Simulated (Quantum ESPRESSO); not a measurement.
# Magnetism of MnO₂ against volume

Pyrolusite (MnO₂) (space group P4₂/mnm, No. 136), a = 4.398 Å and c = 2.873 Å. Three magnetic states were followed over a range of volumes, computed with PBE+U in Quantum ESPRESSO (a plane-wave cutoff of 544 eV and 8 × 8 × 8 k-points), with U = 4 eV on Mn d; the cell was scaled and nothing relaxed.

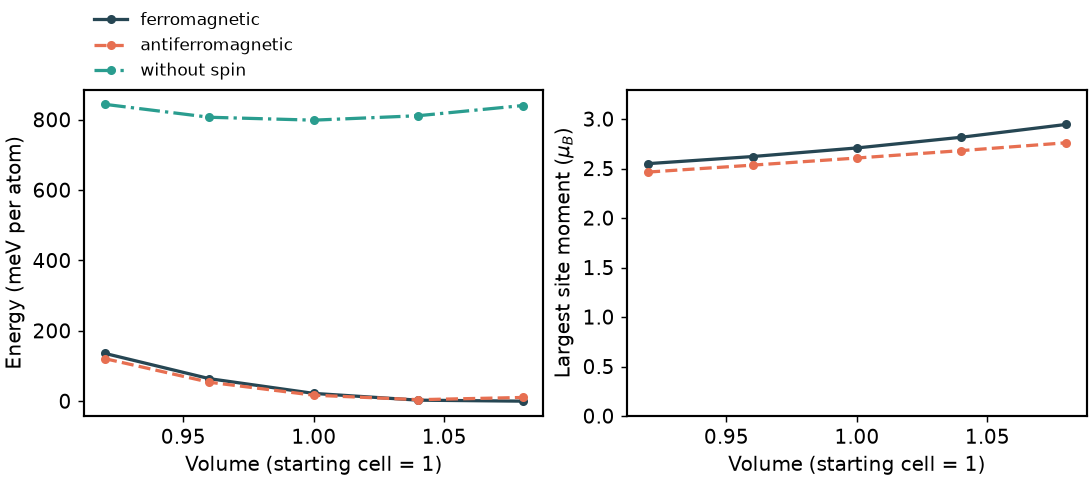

In the antiferromagnetic state all 8 magnetic neighbours at 3.43 Å are antiparallel. The lowest state changes with volume, from antiferromagnetic in small cells to ferromagnetic in large ones; the curves cross between 1.00 and 1.04. In the antiferromagnetic state the largest moment grows from 2.46 to 2.76 μB as the cell expands from 0.92 to 1.08. The magnetic state wants more room: its energy is lowest near 1.05, that without spin near 1.00. This is the magnetovolume effect. The real crystal takes a spiral order below about 93 K (arXiv:2401.02109), which collinear runs can't give.

Wall times in the study that this comes from, which may hold more runs than are used here (Quantum ESPRESSO's pw.x, SCF, MnO2, 6 atoms, k-mesh 8×8×8, cutoff 544.2 eV), all on 2 MPI ranks of Intel Xeon 6975P-C (Granite Rapids), shared host:

| level | runs | wall time |
| --- | --- | --- |
| PBE+U, spin-polarised | 10 | 75 s to 2 min each |
| PBE+U | 5 | 44 to 68 s each |

[This study's Quantum ESPRESSO runs used version 7.5.]
